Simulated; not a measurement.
# Cl_i (8-fold void) (0) in a 54-atom cell of NaCl (Fm-3m), part 2 of 2

How does the lattice of NaCl (Fm-3m) respond to Cl_i (8-fold void) at charge 0, and which states lie at the filling edge? The model is a cell of 54 host atoms with 1 Cl put in.

Plane-wave PAW DFT, PBEsol and r2SCAN; relaxation and single points of a defect supercell.

So far: The structure; Relaxing the atoms, PBEsol.

## (2) Relaxing the atoms, PBEsol (continued)

Level of this step: plane-wave PAW DFT, PBEsol; relaxation of all atoms of a defect supercell; PAW set soft_1.

The steps of the relaxation:

```
step  energy less that of the first step (eV)  largest force component (eV/Å)
   1                                   0.0000                          2.4493
   2                                  -2.2165                          1.1715
   3                                  -3.1881                          0.5205
   4                                  -3.5090                          0.3128
   5                                  -3.6402                          0.1390
   6                                  -3.7215                          0.1211
   7                                  -3.7807                          0.0600
   8                                  -3.7949                          0.0642
   9                                  -3.7952                          0.0660
  10                                  -3.7963                          0.0391
  11                                  -3.8002                          0.0411
  12                                  -3.8178                          0.1076
  13                                  -3.8595                          0.1199
  14                                  -3.8845                          0.1206
  15                                  -3.8929                          0.0469
  16                                  -3.8934                          0.0047
```

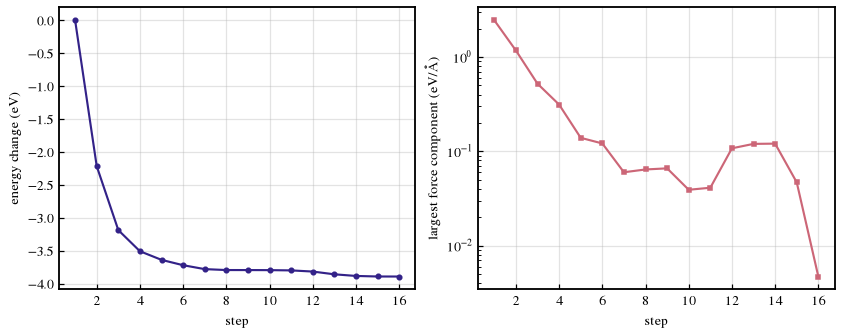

Energy and largest force along the relaxation.

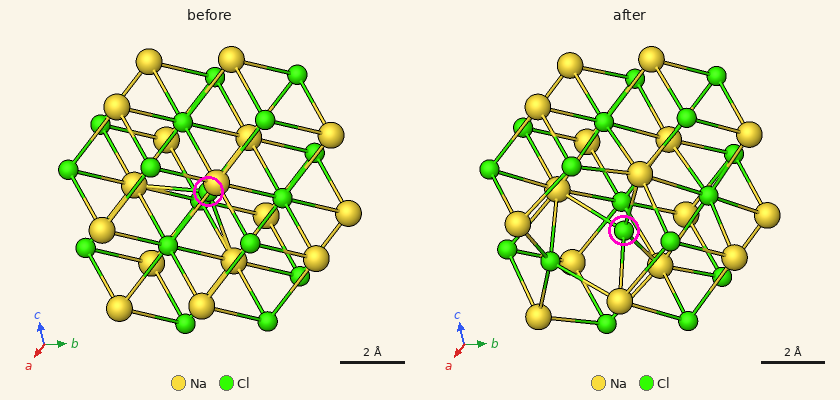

Before and after: the atoms that start within 5 Å of the centre. Cl55, which moves most, is ringed if it is among them.

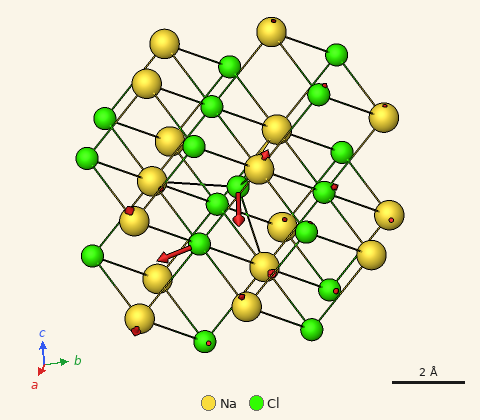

Displacements in the relaxation from the typed sites near the centre, scaled; the longest in the cell stands for 1.55 Å.

The atoms that moved most (Å, from the sites as typed, ahead of the random displacement):

```
atom      dx      dy      dz  length
Cl55  -0.504   0.504   1.374   1.547
Cl24  -0.925   0.925  -0.024   1.308
Na41  -0.356  -0.213  -0.027   0.416
Na37   0.213   0.355  -0.023   0.415
Na29  -0.112  -0.396  -0.028   0.412
Na25   0.396   0.112  -0.024   0.412
Cl12   0.187  -0.187  -0.026   0.266
Cl54  -0.175   0.175  -0.025   0.249
```

The largest force component ends at 0.0047 eV/Å, within the tolerance of 0.02 eV/Å. The energy fell by 3.89 eV, counted from the randomly displaced start.

Neighbours of Cl55 at the end:

```
atom  distance (Å)
Na25         2.512
Na29         2.512
Cl24         2.576
Na19         2.893
Na47         2.896
Cl12         2.958
 Cl2         3.544
Cl28         3.545
 Cl6         3.546
Cl30         3.548
```

## (3) Single point on the relaxed structure

The relaxed structure is kept and the sampling changed to a 2×2×2 shifted mesh. This run also reports how far each state near the gap is spread, and the spin density at the nuclei.

The sampling is now a 2×2×2 shifted mesh.

File q0_M1.point/input.yaml:

```yaml
crystal:
  checkpoint: "../q0_M1.relax.run"
  host: checkpoint
basis:
  ecutwfc: 420
  xc_grid: 2
hamiltonian:
  xc: pbesol
  pseudopotentials: { kind: paw, paw: { folder: soft_1 }, xc_functional: pbe }
kpoints:
  mp_grid: { grid: [2, 2, 2], shift: [0.5, 0.5, 0.5] }
magnetization:
  spin_polarized: true
  initial_magnetization: 1
  spin_locking: { lock_magnetization: hard }
scf:
  occupations: { method: fermi_dirac, width: 0.01 }
  max_iter: 100
output:
  forces: true
  eigenvalues: true
  charged_corrections:
    epsilon: 2.56
    static_epsilon: 6.02
    defect_position: [0.25, 0.25, 0.916667]
  eigenstates: { localisation: true }
  populations: true
  efg: {}
checkpoint:
  read: "../q0_M1.relax.run"
  write: "../q0_M1.point.run"
  compress: false
  write_wavefunctions: false
  write_every: 100000
```

The run is started by

```
dft run input.yaml --threads 4 --pin off --max-ram 7536MiB --backend cpu --events-out ev --progress --plain --runs-dir out
```

Numbers of over 12 decimals in the logs are rounded to 6 here.

What it wrote:

```text
[...]
crystal.checkpoint: the structure is that of <dir>, a `relax` run, at its step 16: its result, under pbesol at a charge of 0 e; 55 atoms read, 0 with a starting moment; crystal.structure_sha256 for this input is
[...]
Crystal: 55 atoms, lattice volume = 1186.628 Å³
Basis set: ecut = 420 eV, 23289 PW (Γ), exchange–correlation on 160×160×160 points (8 copies of the dense FFT grid, shifted against one another)
Bands: 275, of which v1, the nominal top of the filled ones, is band 220 counted from 1 (219 counted from 0)
Symmetry: 1 space group operations
[...]
k-points: 4 of 8 (time reversal used)
[...]
Stability of the state it starts from, as read at its close in the collinear treatment: not read negative (Ritz values of 1 − χ₀K, real part plus size of imaginary part, from 1.0 to 1.2, by its mixing steps under no symmetry); [...]
Starting moments: Σ|m| = 1 μB on 55 of 55 sites; this step starts from the density that it was given
[...]
iter 1 solved again at ethr=5.00e-6 eV; its pass at ethr=3.10e-3 eV (dr2=2.20e-2 eV) is discarded
[...]
SCF iter   8: F=-69646.721247 eV  HF=-69646.721247 eV  |F-HF|=6.84e-10  |Δ(HF+E_count)|=   2.10e-9  Δρ=1.71e-7 (↑1.62e-7 ↓1.71e-7)  dr2=1.36e-9  dr2_m=2.73e-11  M=1.000 μB ∫|m|=1.069 μB  ethr=5.64e-12  ⟨swp⟩=4.0  Hψ=4887  notcnv=0
SCF 1 converged in 8 iterations: F = -69646.721247 eV  dr2 = 1.36e-9
[...]
SCF converged after 8 iterations
[...]
Magnetization: 1.0000 μB (220.0000 up, 219.0000 down)
Absolute magnetization: 1.0689 μB (∫|ρ↑−ρ↓|, with the PAW one-centre terms)
[...]
Per-site moments (μB) at R_I (Å): [(-7.1093005146981735e-6, 1.136069), (5.595404620922253e-6, 1.136878), (-7.256515316586777e-6, 1.136878), [... 52 left out ...]
Free energy (F): -69646.721247 eV
[...]
Internal energy: -69646.721247 eV  (E = F + TS)
E sigma→0 (E₀):  -69646.721247 eV
Fermi energy:    3.078870 (↑ 4.786580, ↓ 2.540334) eV
[...]
--- Forces (eV/Å), atoms counted from 1 ---
  atom   1  Na    -0.00107687     0.00096437    -0.00196209
  atom   2  Cl    -0.00291789    -0.00040663     0.00014282
  [... 3 atoms left out ...]
  atom   6  Cl     0.00024286     0.00625037     0.00344513
  atom   7  Na     0.00330554    -0.00286184     0.01327784
  [... 4 atoms left out ...]
  atom  12  Cl    -0.07010705     0.07004175    -0.00010753
  [... 6 atoms left out ...]
  atom  19  Na     0.00128910    -0.00093098    -0.01780998
  [... 4 atoms left out ...]
  atom  24  Cl     0.15264998    -0.15254515    -0.00099947
  atom  25  Na     0.01280574    -0.00603455    -0.00148956
  [... 3 atoms left out ...]
  atom  29  Na     0.00609998    -0.01293760     0.00175319
  [... 17 atoms left out ...]
  atom  47  Na     0.00035681    -0.00066621     0.01774438
  [... 7 atoms left out ...]
  atom  55  Cl    -0.17042672     0.17022163     0.00084645
  max |Σ_I F_I| component: 6.43e-6 eV/Å
--- PAW observables at the nuclei: V_zz in 10²¹ V/m², potentials from the cell's mean, atoms counted from 1 ---
  [... 2 lines on atoms farther from the defect left out ...]
  atom   2  Cl V_zz =    -1.109898   η = 0.3330   by run symmetry: allowed
            electrostatic potential = -1772.834543 V   contact ρ = 24195.796211 e/Å³   contact ρ_s (e/Å³): all electrons -0.005196, valence -0.005227
  [... 6 lines on atoms farther from the defect left out ...]
  atom   6  Cl V_zz =    -1.110886   η = 0.3318   by run symmetry: allowed
[...]
atom   7  Na V_zz =    +0.080991   η = 0.9737   by run symmetry: allowed
[...]
atom  12  Cl V_zz =    -0.901631   η = 0.7805   by run symmetry: allowed
[...]
atom  19  Na V_zz =    -0.125616   η = 0.1375   by run symmetry: allowed
[...]
atom  24  Cl V_zz =   +17.720824   η = 0.0623   by run symmetry: allowed
[...]
atom  25  Na V_zz =    -0.989792   η = 0.2430   by run symmetry: allowed
[...]
atom  29  Na V_zz =    -0.989561   η = 0.2430   by run symmetry: allowed
[...]
atom  47  Na V_zz =    -0.124823   η = 0.1280   by run symmetry: allowed
[...]
atom  55  Cl V_zz =   +16.465993   η = 0.0466   by run symmetry: allowed
[...]
--- Band table (eV; the first three rows and the last of 8) ---
[...]
[... further k-points left out ...]
--- Löwdin populations: 55 sites ---
  site symbol       q [e]    m [muB]
     0     Na      8.3148    -0.0000
     1     Cl      7.6474     0.0002
  [... 3 atoms left out ...]
     5     Cl      7.6474     0.0002
     6     Na      8.3112    -0.0003
  [... 4 atoms left out ...]
    11     Cl      7.5914     0.0960
  [... 6 atoms left out ...]
    18     Na      8.3056    -0.0014
  [... 4 atoms left out ...]
    23     Cl      7.3678     0.4052
    24     Na      8.3145    -0.0011
  [... 3 atoms left out ...]
    28     Na      8.3145    -0.0011
  [... 17 atoms left out ...]
    46     Na      8.3055    -0.0014
  [... 7 atoms left out ...]
    54     Cl      7.3826     0.3852
  spilling = 0.002474 (of n_electrons = 439.000000)
```

Run time: 77 s. Hardware: 4 threads of Intel Xeon 6975P-C (Granite Rapids), shared host; peak memory 6 GiB; 4.9 min of CPU time.

Under PBEsol at a 2×2×2 shifted mesh the largest force component on this structure is 0.17 eV/Å, so it isn't at rest in these settings.

From eigenstates.tsv, first k-point; energies on the run's zero. The participation number counts the atoms that a state is spread over, of 55; bands count from 0.

```
spin  band  energy (eV)  occupation  participation  largest share on  share
down   213        1.190        1.00           21.6              Cl48   0.10
down   214        1.204        1.00           15.4              Cl12   0.13
down   215        1.223        1.00            9.4              Cl24   0.21
down   216        1.262        1.00           24.3              Cl16   0.06
down   217        1.333        1.00           18.2               Cl2   0.09
down   218        1.520        1.00            5.9              Cl24   0.29
down   219        3.560        0.00            3.6              Cl24   0.35
down   220        6.627        0.00           53.1              Na39   0.02
down   221        7.846        0.00           53.5              Na39   0.02
down   222        8.280        0.00           51.1              Cl32   0.03
down   223        8.325        0.00           50.0              Cl12   0.03
  up   214        1.172        1.00           18.7              Cl48   0.08
  up   215        1.178        1.00           28.6              Cl18   0.05
  up   216        1.248        1.00           23.8              Cl18   0.06
  up   217        1.314        1.00           19.8               Cl2   0.08
  up   218        1.418        1.00            7.1              Cl24   0.24
  up   219        2.943        1.00            4.0              Cl24   0.31
  up   220        6.623        0.00           53.1              Na39   0.02
  up   221        7.843        0.00           53.5              Na39   0.02
  up   222        8.278        0.00           51.0              Cl32   0.03
  up   223        8.317        0.00           50.0              Cl12   0.03
  up   224        8.326        0.00           50.3              Cl54   0.03
```

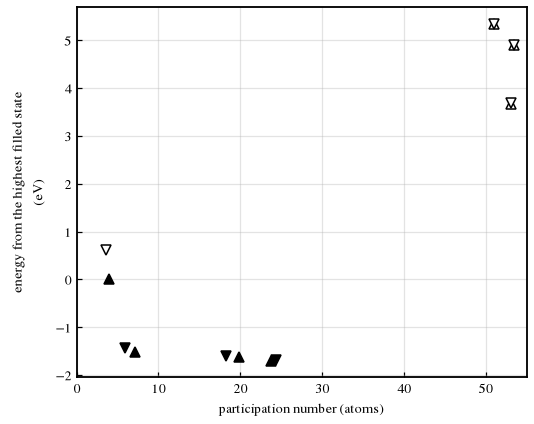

States next to the filling edge at the first k-point: energy against spread. Filled marks are occupied, open marks empty; triangles up and down are the spins.

Under PBEsol at the first k-point of a 2×2×2 shifted mesh, the highest filled state is spin up, spread over 4 of 55 atoms, and the lowest empty one, 0.62 eV above it, is spin down, spread over 4 of 55 atoms.

Löwdin populations of the atoms near the centre, and their excess over far atoms of the same element, which can also hold differences between inequivalent host sites (the log counts sites from 0):

```
atom  distance from the centre (Å)  electrons  excess
Cl55                          1.55      7.383  -0.259
Na19                          2.31      8.306  -0.009
 Na7                          2.44      8.311  -0.003
 Cl6                          2.49      7.647   0.006
 Cl2                          2.49      7.647   0.006
Cl12                          2.63      7.591  -0.050
Na29                          2.72      8.314   0.000
Na25                          2.72      8.314   0.000
```

The largest moments in the atoms' spheres: Cl24 0.34, Cl55 0.33, Cl54 0.11, Cl12 0.09, Na13 0.00, Na17 0.00 μB.

Isotropic hyperfine couplings from the contact spin densities (Fermi contact term with core polarisation, no dipolar part), the largest:

```
atom  isotope  distance from the centre (Å)  contact spin density (e/Å³)  A (MHz)
Cl55     35Cl                          1.55                        0.654     42.5
Cl24     35Cl                          3.57                        0.572     37.2
Cl54     35Cl                          5.86                        0.478     31.1
Cl12     35Cl                          2.63                        0.409     26.6
Na13     23Na                          4.70                       0.0144      2.5
Na17     23Na                          4.70                       0.0144      2.5
Na47     23Na                          4.44                      -0.0104     -1.8
Na19     23Na                          2.31                      -0.0104     -1.8
Na37     23Na                          4.91                     -0.00839     -1.5
Na41     23Na                          4.91                     -0.00837     -1.5
```

## (4) Single point on the relaxed structure, r2SCAN

r2SCAN on the same structure is run to see how far the result rests on the functional, though not on the errors that semilocal functionals share; the sampling changes too, to one point at (¼, ¼, ¼), so differences hold both changes. This run also reports how far each state near the gap is spread, and the spin density at the nuclei.

The sampling is now one point at (¼, ¼, ¼).

File q0_M1.r2scan/input.yaml:

```yaml
crystal:
  checkpoint: "../q0_M1.relax.run"
  host: checkpoint
basis:
  ecutwfc: 500
  xc_grid: 2
hamiltonian:
  xc: r2scan
  pseudopotentials: { kind: paw, paw: { folder: soft_1 } }
kpoints:
  mp_grid: { grid: [1, 1, 1], shift: [0.25, 0.25, 0.25] }
magnetization:
  spin_polarized: true
  initial_magnetization: 1
  spin_locking: { lock_magnetization: hard }
scf:
  occupations: { method: fermi_dirac, width: 0.01 }
  max_iter: 100
output:
  forces: true
  eigenvalues: true
  charged_corrections:
    epsilon: 2.56
    static_epsilon: 6.02
    defect_position: [0.25, 0.25, 0.916667]
  eigenstates: { localisation: true }
  populations: true
  efg: {}
  band_densities: [{ bands: [v1, v1] }, { bands: [c1, c1] }]
  write_density: true
  write_potential: true
  volumetric_format: npy
checkpoint:
  write: "../q0_M1.r2scan.run"
  compress: false
  write_wavefunctions: false
  write_every: 100000
```

What it wrote:

```text
[...]
Warning: This run holds its total moment fixed (magnetization.spin_locking.lock_magnetization: hard) and mixes its density by anderson or broyden (scf.mixing.algorithm, typed or taken by auto). [...]
[...]
Crystal: 55 atoms, lattice volume = 1186.628 Å³
Basis set: ecut = 500 eV, 30155 PW (Γ), exchange–correlation on 180×180×180 points (8 copies of the dense FFT grid, shifted against one another)
Bands: 275, of which v1, the nominal top of the filled ones, is band 220 counted from 1 (219 counted from 0)
Symmetry: 1 space group operations
[...]
k-points: 1
[...]
Starting moments: Σ|m| = 1 μB on 2 of 55 sites
[...]
--- Band table (eV) ---
[...]
--- Löwdin populations: 55 sites ---
  site symbol       q [e]    m [muB]
     0     Na      8.2946    -0.0000
     1     Cl      7.6727    -0.0002
  [... 3 atoms left out ...]
     5     Cl      7.6732    -0.0002
     6     Na      8.2913    -0.0006
  [... 4 atoms left out ...]
    11     Cl      7.6052     0.1108
  [... 6 atoms left out ...]
    18     Na      8.2853    -0.0018
  [... 4 atoms left out ...]
    23     Cl      7.3887     0.4041
    24     Na      8.2956    -0.0017
  [... 3 atoms left out ...]
    28     Na      8.2956    -0.0017
  [... 17 atoms left out ...]
    46     Na      8.2853    -0.0018
  [... 7 atoms left out ...]
    54     Cl      7.4044     0.3835
  spilling = 0.002144 (of n_electrons = 439.000000)
--- Band densities, each state counted as filled ---
  window                                       electrons  max residual (eV)  cut levels
  bands: [v1, v1]                    1.000000 + 1.000000             1.1e-4           0
  bands: [c1, c1]                    1.000000 + 1.000000             4.6e-4           0
[key lines of the parts left out:]
SCF converged after 15 iterations
Magnetization: 1.0000 μB (220.0000 up, 219.0000 down)
Free energy (F): -70642.384579 eV
Fermi energy:    3.086513 (↑ 4.885599, ↓ 2.410397) eV
```

Run time: 60 s. Hardware: 4 threads; peak memory 4.7 GiB; 3.8 min of CPU time.

Under r2SCAN at one point at (¼, ¼, ¼) the largest force component on this structure is 0.08 eV/Å.

Under r2SCAN at one point at (¼, ¼, ¼), the highest filled state is spin up, spread over 4 of 55 atoms, and the lowest empty one, 1.05 eV above it, is spin down, spread over 3 of 55 atoms.

The largest moments in the atoms' spheres: Cl24 0.35, Cl55 0.34, Cl54 0.13, Cl12 0.11, Na47 0.00, Na19 0.00 μB.

Contact couplings A = (2/3) μ0 ge μB gN μN ρs / (2S h), for each element's most abundant magnetic isotope:

```
atom  isotope  distance from the centre (Å)  contact spin density (e/Å³)  A (MHz)
Cl55     35Cl                          1.55                         1.17     76.0
Cl24     35Cl                          3.57                         1.12     73.0
Cl54     35Cl                          5.86                        0.567     36.8
Cl12     35Cl                          2.63                        0.472     30.7
Na37     23Na                          4.91                      -0.0150     -2.6
```

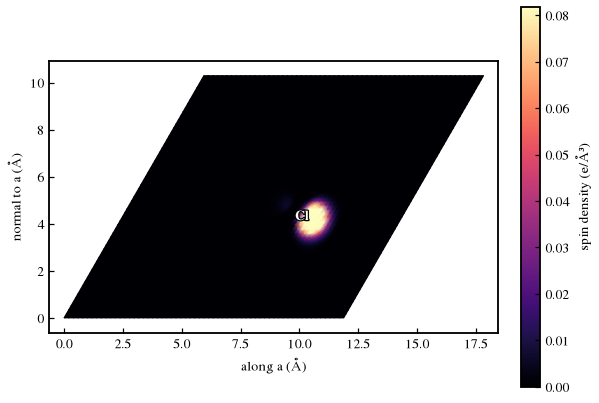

Spin density in the ac plane at fractional y = 0.250, through the centre, with atoms of Cl within 0.45 Å of it.

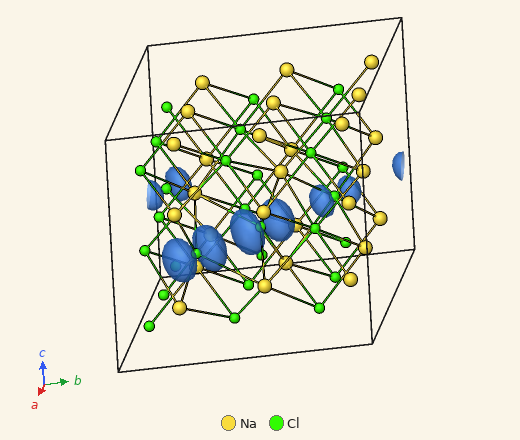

Surface of spin density = 0.033 e/Å³, which holds about 70 % of the integral of its size. Bonds to atoms that aren't drawn are left out.

From the caveats of place-levels on the PBEsol run of this state at a 2×2×2 shifted mesh, each cut to its opening words:

- charge 0 (1 μB): its alignment with the host at atomic sites is doubtful: a part of the defect, Cl at [0.6087, 0.0553, 0.8348], stands 3.57 Å off the defect's place or the [...]
- charge 0 (1 μB): its alignment with the host at atomic sites is doubtful: the mean over the far sites moves by +0.0607 eV from their farther parts to their nearer, more than [...]
- charge 0 (1 μB): its displacements don't fall off away from the defect: farther atoms stand 0.083 Å off the host's places

## (5) Results

```yaml
charge: 0
total_moment: 1.00 μB, locked in the input
energy_gained_in_the_first_finished_relaxation_of_this_state_as_set_up: 3.89 eV, from the start as set up
largest_displacement_from_the_places_given_at_the_start_pbesol: 1.55 Å
neighbours_of_cl55_pbesol: Na 2.51, Na 2.51, Cl 2.58, Na 2.89, Na 2.90, Cl 2.96 Å
highest_filled_state_at_the_first_k_point_pbesol_2x2x2_shifted_mesh: spin up, spread over 4 of 55 atoms
lowest_empty_state_at_the_first_k_point_pbesol_2x2x2_shifted_mesh: 0.62 eV above it, spin down, spread over 4 of 55 atoms
largest_moment_in_an_atom_s_sphere_pbesol_2x2x2_shifted_mesh: 0.34 μB on Cl24; 1 other comes within a tenth of that
highest_filled_state_at_the_first_k_point_r2scan_one_point_at: spin up, spread over 4 of 55 atoms
lowest_empty_state_at_the_first_k_point_r2scan_one_point_at: 1.05 eV above it, spin down, spread over 3 of 55 atoms
largest_moment_in_an_atom_s_sphere_r2scan_one_point_at: 0.35 μB on Cl24; 1 other comes within a tenth of that
largest_contact_hyperfine_coupling_r2scan_one_point_at: 76 MHz (35Cl, Cl55)
```

In words: At charge 0 the cell relaxes by 3.89 eV from its start (a figure that depends in part on that start) in its first finished relaxation; after the last one (PBEsol) atoms stand up to 1.55 Å from the places given at the start; at the first k-point (PBEsol, 2×2×2 shifted mesh) the highest filled state is spread over 4 of 55 atoms and the lowest empty one lies 0.62 eV above it. place-levels (PBEsol) holds charge 0 at 1 μB, and puts (+1/0) at 1.48 eV and (0/−1) at 2.28 eV above the valence top, with a gap of 5.01 eV. The energy fell by 3.893 eV from the randomly displaced start; against the sites as typed, Cl55 ends farthest off, by 1.55 Å. Cl55 ends 1.55 Å from where it was put, so the defect's name tells the start alone. Under PBEsol at a 2×2×2 shifted mesh the largest force component on this structure is 0.17 eV/Å, so it isn't at rest in these settings. Keep in mind (PBEsol results): PBEsol makes the gap too small and tends to spread out bound carriers; force components of up to 0.17 eV/Å remain in a run at the final settings.

[Logs are printed without paths, hosts, clocks, repeated set-up lines and the standing remarks that a program may print on its own settings, such as how far it seeks lower states.]

[Hosts, paths, dates, database ids (printed as entryN), source tags and the programs' standing remarks are cut or masked in the printed files.]

[A defect's name tells the site on which it was built; relaxed atoms can leave that site.]

[For some hosts the program warned that the k-mesh of the response run may be too coarse for force constants and the static dielectric constant; such warnings are not shown here.]
